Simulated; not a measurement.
Al26N27: single-point calculation (part 1 of 2)

- system: Al26N27 (defect cell, 53 atoms in the cell)
- method: DFT PBE, scalar-relativistic, plane waves, PAW, spin-polarised

The structure derives from a Materials Project entry.

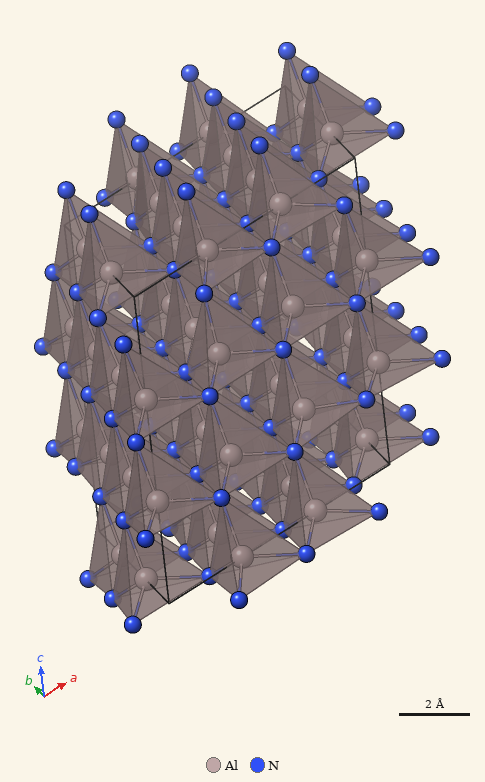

**Figure 1.** The input geometry (polyhedral view of the cell of the calculation, seen slightly off an axis; polyhedra are completed across the faces of the cell). An atom can appear more than once, as a periodic image.

### Input file
```yaml
crystal:
  lattice:
    - [0.0, 6.551981, 6.551981]
    - [6.551981, 0.0, 6.551981]
    - [6.551981, 6.551981, 0.0]
  atoms:
    - { symbol: Al, position: [0.0013804697, 0.0020481366, 0.3323820003] }
    - { symbol: Al, position: [0.0012925361, 0.0019839955, 0.6645066805] }
    - { symbol: Al, position: [0.0013326865, 0.332291373, 0.0019261435] }
    - { symbol: Al, position: [-0.000331815, 0.3334777946, 0.3334312525] }
    - { symbol: Al, position: [0.0012912952, 0.3322801677, 0.6644837341] }
    - { symbol: Al, position: [0.0013151777, 0.6644935302, 0.0019223104] }
    - { symbol: Al, position: [0.0013390705, 0.6642863907, 0.3323917383] }
    - { symbol: Al, position: [-0.000418379, 0.6668064103, 0.6668278616] }
    - { symbol: Al, position: [0.3316998178, 0.0019905827, 0.001938614] }
    - { symbol: Al, position: [0.3327999561, 0.0003403578, 0.3334472448] }
    - { symbol: Al, position: [0.331623789, 0.0019898671, 0.6644177211] }
    - { symbol: Al, position: [0.3328130683, 0.333462744, 0.0002716093] }
    - { symbol: Al, position: [0.3327863164, 0.3334785817, 0.333424598] }
    - { symbol: Al, position: [0.332758514, 0.3334042485, 0.6669116304] }
    - { symbol: Al, position: [0.3317021228, 0.6643836715, 0.0019311077] }
    - { symbol: Al, position: [0.3327677336, 0.6669462463, 0.3333779744] }
    - { symbol: Al, position: [0.3327520297, 0.6669441918, 0.6669251724] }
    - { symbol: Al, position: [0.6638451879, 0.0019638525, 0.0018977709] }
    - { symbol: Al, position: [0.663581865, 0.0020399448, 0.3323480896] }
    - { symbol: Al, position: [0.6661725633, 0.000218426, 0.666819723] }
    - { symbol: Al, position: [0.6638245306, 0.3322696637, 0.0019194029] }
    - { symbol: Al, position: [0.6662975209, 0.3334014088, 0.333373706] }
    - { symbol: Al, position: [0.6662998561, 0.3333965238, 0.6669125995] }
    - { symbol: Al, position: [0.6661914346, 0.6668089499, 0.0002042666] }
    - { symbol: Al, position: [0.6662906708, 0.666944623, 0.3333766122] }
    - { symbol: Al, position: [0.6661779552, 0.6667871048, 0.6668224424] }
    - { symbol: "N", position: [0.2495293964, 0.2501872071, 0.2501330866] }
    - { symbol: "N", position: [0.2499116149, 0.250558657, 0.5825441403] }
    - { symbol: "N", position: [0.2499194266, 0.2505588256, 0.9169664626] }
    - { symbol: "N", position: [0.2498899752, 0.5826122693, 0.2505175923] }
    - { symbol: "N", position: [0.2496365249, 0.5834749161, 0.5834353253] }
    - { symbol: "N", position: [0.2499239837, 0.5825594971, 0.9169701351] }
    - { symbol: "N", position: [0.2499126499, 0.9170239894, 0.2505238272] }
    - { symbol: "N", position: [0.2499055234, 0.9170175307, 0.582545008] }
    - { symbol: "N", position: [0.2739840283, 0.9086881425, 0.9086680178], spin: 0.44 }
    - { symbol: "N", position: [0.5819020807, 0.2505761937, 0.2505164027] }
    - { symbol: "N", position: [0.5828318182, 0.2502505002, 0.5834407638] }
    - { symbol: "N", position: [0.5819036046, 0.2505492052, 0.9169759824] }
    - { symbol: "N", position: [0.5828225742, 0.5834782783, 0.2502436724] }
    - { symbol: "N", position: [0.5828240672, 0.5834736045, 0.5834452473] }
    - { symbol: "N", position: [0.5826935028, 0.5832828046, 0.9170190838], spin: 0.06 }
    - { symbol: "N", position: [0.5819114334, 0.9170184196, 0.2505269527] }
    - { symbol: "N", position: [0.5826491773, 0.9170065727, 0.5833436033], spin: 0.06 }
    - { symbol: "N", position: [0.5826731128, 0.917014447, 0.9170244289], spin: 0.06 }
    - { symbol: "N", position: [0.9163695906, 0.2505796258, 0.250507642] }
    - { symbol: "N", position: [0.9163540148, 0.2505611551, 0.5825340089] }
    - { symbol: "N", position: [0.90806533, 0.2744589874, 0.908766715], spin: 0.44 }
    - { symbol: "N", position: [0.91635792, 0.5826061515, 0.2505280065] }
    - { symbol: "N", position: [0.9163734912, 0.5832843068, 0.5833589315], spin: 0.06 }
    - { symbol: "N", position: [0.916383335, 0.5833019401, 0.9170118173], spin: 0.06 }
    - { symbol: "N", position: [0.9079126958, 0.9086665374, 0.2749017899], spin: 0.45 }
    - { symbol: "N", position: [0.9163765836, 0.9170125291, 0.5833495365], spin: 0.06 }
    - { symbol: "N", position: [0.9080837124, 0.9087675121, 0.9087388581], spin: 0.44 }
magnetization:
  spin_polarized: true
basis:
  ecutwfc: 420
  fft_grid_basis: typed
kpoints:
  mp_grid: { grid: [2, 2, 2] }
hamiltonian:
  xc: pbe
  pseudopotentials: { kind: paw }
scf:
  occupations: { method: gaussian, width: 0.05 }
  n_extra_bands: 20
output:
  forces: true
  stress: false
  eigenvalues: true
  bader: false
  write_density: false
  volumetric_format: npy
  populations: true
  band_densities: [{ e_range: [-0.68, -0.07] }, { e_range: [0.07, 0.68] }]
  dos:
    e_range: [-30, 8]
    de: 0.02
    method: { smearing: { sigma: 0.03, scheme: gaussian } }
    projected: { site_lists: { Al: [Al], "N": ["N"] } }
checkpoint:
  read: start.run
  write: ck
  compress: false
  write_wavefunctions: false
  write_every: 100000
```

Run on 4 threads of Arm Neoverse V1, 24 GiB of memory available, shared host.

Launched with:
```bash
dft run input.yaml --threads 4 --pin off --max-ram 10240MiB --backend cpu --events-out ev --progress --plain --runs-dir out
```

### Output
```
Warning: the band count 127 (scf.n_extra_bands) hosts the net moment |M| = 2.1300 μB (N_el = 213) but caps the reachable moment at 2·n_bands − N_el = 41.0000 μB, below the 161 bands that the automatic rule leaves for it — a moment growing past the seed, or the majority channel's smearing tail, pins there with fewer empty majority states than that count leaves; raise or omit scf.n_extra_bands unless the cap is intended
scf.n_extra_bands = 20 over 107 filled bands (N_el = 213.0): the run solves 127 bands
Engine: dft, aarch64-unknown-linux-gnu
Pseudopotentials: kind: paw
Pseudopotential: Al, paw, valence charge 3, recommended cutoff 420 eV (normal), Al.paw
Pseudopotential: N, paw, valence charge 5, recommended cutoff 420 eV (normal), N.paw
Functional definition: PBE
  parameter kappa = 0.804
  parameter beta = 0.06672455060314922
  exchange = pbe_x(kappa = kappa, mu = beta*pi^2/3)
  correlation = pbe_c(beta = beta)
Crystal: 53 atoms, lattice volume = 562.533 Å³
Basis set: ecut = 420 eV, 10969 PW (Γ), exchange–correlation on 128×128×128 points (8 copies of the dense FFT grid, shifted against one another)
Bands: 127, of which v1, the nominal top of the filled ones, is band 107 counted from 1 (106 counted from 0)
Symmetry: 1 space group operations
Space group: P1 (ITA 1), of the structure as read, at distance tolerance 8.3e-5 Å
Magnetic group: BNS 1.1 (UNI 1), of the structure as read, at distance tolerance 8.3e-5 Å
k-points: 8
Non-local potential: Al, projectors of the file, l = 0: 2, l = 1: 2, l = 2: 1
Non-local potential: N, projectors of the file, l = 0: 2, l = 1: 2, l = 2: 1
PAW form: soft (Blöchl's): semilocal exchange-correlation on the pseudo side does not see the compensation charge
PAW one-centre angular grid: Al, 110 points (default); XC on 64 Gauss nodes
PAW one-centre angular grid: N, 110 points (default); XC on 64 Gauss nodes
Initial density: read from a saved state, or passed on in memory by an earlier SCF of this step, an earlier step, the calling program or the single point that the run made first
Stability of the state it starts from, as read at its close in the collinear treatment: not read negative (Ritz values of 1 − χ₀K, real part plus size of imaginary part, from 0.63 to 0.78, by its mixing steps under no symmetry); its run was given moments
Starting moments: Σ|m| = 2.13 μB on 10 of 53 sites; this step starts from the density that it was given
Initial wavefunctions: pseudopotential atomic-orbital guess
Functional: x = pbe(κ = 0.804, μ = 0.2195149727645171), c = pbe(β = 0.06672455060314922)
iter 1 solved again at ethr=3.56e-8 eV; its pass at ethr=3.10e-3 eV (dr2=7.59e-5 eV) is discarded
SCF iter   1: F=—  HF=-24406.846118 eV  |F-HF|=—  |Δ(HF+E_count)|=         —  Δρ=7.56e-7 (↑4.65e-7 ↓7.56e-7)  dr2=6.76e-9  dr2_m=5.81e-10  M=3.000 μB ∫|m|=3.163 μB  β_m=0.30  ethr=3.56e-8  ⟨swp⟩=4.4  Hψ=16537  notcnv=0
eigensolver tolerance schedule: the retry pair's looser diagonalisation over-reported the residual by 11214.53 of it (diagonalisation noise at 0.15 of the residual, at the tolerance the schedule requests for it); recorded, not acted on — ethr = c·dr2/N_el stays at c = 1.0e-1
preconditioner: auto → Resta (q_TF=auto, 2.321 Å⁻¹)  ε∞=5.5  [insulator: Δε(μ)=0.161 eV  Ē_g=10.775 eV  σ=0.050 eV  W_gap=0.98  n_scr=112 (ndim 8)  ℏωp=22.8 eV  f_vac=0.000  D(μ)=0.63/eV (n_scr^D=0)  ε∞_Penn≈5.5]
spin=Collinear: Resta preconditioning applied to the charge; magnetization (m = ρ↑ − ρ↓) channel mixes plain (no charge-response kernel on spin).
SCF iter   2: F=-24406.846121 eV  HF=-24406.846121 eV  |F-HF|=5.68e-10  |Δ(HF+E_count)|=   2.68e-6  Δρ=4.22e-7 (↑3.07e-7 ↓4.22e-7)  dr2=2.08e-9  dr2_m=2.41e-10  M=3.000 μB ∫|m|=3.163 μB  ethr=3.18e-12  ⟨swp⟩=8.4  Hψ=7813  notcnv=0
SCF 1 converged in 2 iterations: F = -24406.846121 eV  dr2 = 2.08e-9
  greatest PAW one-centre occupation: 0.810 electrons in one spin orbital (limit 2), on the N atom at site 50 (counted from 0), in its partial waves of l = 0
SCF converged after 2 iterations
Magnetization: 3.0000 μB (108.0000 up, 105.0000 down)
Absolute magnetization: 3.1681 μB (∫|ρ↑−ρ↓|, with the PAW one-centre terms)
Spin contamination: 0.0149 ħ² per cell (⟨S²⟩ above its minimum at these occupations)
Per-site moments (μB) at R_I (Å): [(0.0005346871023756255, 0.7666183712373242), (0.0005590249830054963, 0.7661938678026191), (0.000553760198107697, 0.766272123298668), (-0.0001979905735140385, 0.7774004627264022), (0.0005540960887586509, 0.7663524743174334), (0.0005557829511054428, 0.7663107545360264), (0.0005330439183099623, 0.76677774492021), (-0.0002224011032839727, 0.7803713796197927), (0.00054713666487263, 0.7664069312235915), (-0.00019723982604018814, 0.7773849171934444), (0.000550555693220879, 0.7663087722887199), (-0.00019860962791038472, 0.7773622683888662), (-0.00019740141699987012, 0.7774410018236102), (4.660965503164157e-5, 0.780378429605772), (0.0005479518178106708, 0.7664564924870715), (4.708424882054074e-5, 0.7803715024093396), (4.658419079755063e-5, 0.7803478839342158), (0.000558106270346838, 0.7661885404340546), (0.0005355103182651817, 0.7666340351007022), (-0.00022242735862315085, 0.7803001313971659), (0.0005546755469124945, 0.7662203568809414), (4.700436883848376e-5, 0.7804095926827269), (4.63965676046816e-5, 0.7803764497130328), (-0.0002232221627873905, 0.780323005120718), (4.686323848687883e-5, 0.7804106553641676), (-0.00022199954157086862, 0.7803391693787591), (-2.5498761760658833e-5, 0.7797000940495125), (0.0006237220024196604, 0.7757655074130997), (0.0006114985772418324, 0.7757634213748015), (0.0006503030123225245, 0.7757104990101157), (0.00032969510520154975, 0.7803713796197927), (0.0006072862796420055, 0.7757476707912361), (0.0006499672249930033, 0.7756529232153002), (0.0006211528177204775, 0.7757481511878722), (0.4448800571731316, 0.7663087722887199), (0.0006391206262877866, 0.7756655500790207), (0.0003273655751535459, 0.7803001313971659), (0.000601281146029348, 0.7758141825978766), (0.00033040494381606205, 0.780323005120718), (0.0003278836363747779, 0.7803391693787591), (0.05634779361866958, 0.7808139591377636), (0.0006383684835678687, 0.7755934272426279), (0.0566066357820337, 0.7808598966426188), (0.05631169091640972, 0.7808391438964407), (0.0006320456453474958, 0.7756503868646962), (0.0006052729404763934, 0.7757903815287511), (0.4436364062951118, 0.7662203568809414), (0.0006312789623169876, 0.7756296324586273), (0.05633843678620478, 0.7808104572243545), (0.05624766309278556, 0.7807743845690958), (0.4474694685116086, 0.7666183712373242), (0.05649990077270254, 0.7808370061497464), (0.44313393531073886, 0.7661885404340546)]
Free energy (F): -24406.846121 eV
Harris-Foulkes:  -24406.846121 eV  (|F-HF|=5.68e-10)
Internal energy: -24406.845333 eV  (E = F + TS)
E sigma→0 (E₀):  -24406.845727 eV
Entropy (-TS):   -0.000787 eV (-0.015 meV/atom)
Fermi energy:    7.029446 eV
--- Per-component energies (eV) ---
  E_band       = 333.422766
  E_kinetic    = 4272.436254
  E_local      = -6191.094043  (includes V_loc(G=0)·N_el)
  E_nonlocal   = 1493.954196
  E_hartree    = 2130.857587
  E_xc         = -2704.527553
  E_vxc        = -2878.373497  (∫ρ·V_xc dr)
  E_paw        = -15602.843322  (= ΣΔE_a)
  E_vpaw       = -625.217416  (= ΣTr[D̂ρ^β])
  E_aug_tail   = 0.002618  (compensation charges beyond the density's cutoff)
  E_ewald      = -7805.631070
  E_smearing   = -0.000787  (= −TS)
  E_closure    = -0.000000  (closes the sum)
  Σ components = -24406.846121   (vs F -24406.846121, Δ=0.00e0)
```

Run time: the run behind this (53 atoms in its input, 2 SCF iterations) took 43 s on 4 threads of Arm Neoverse V1. The machine was shared, and the program was a development build.
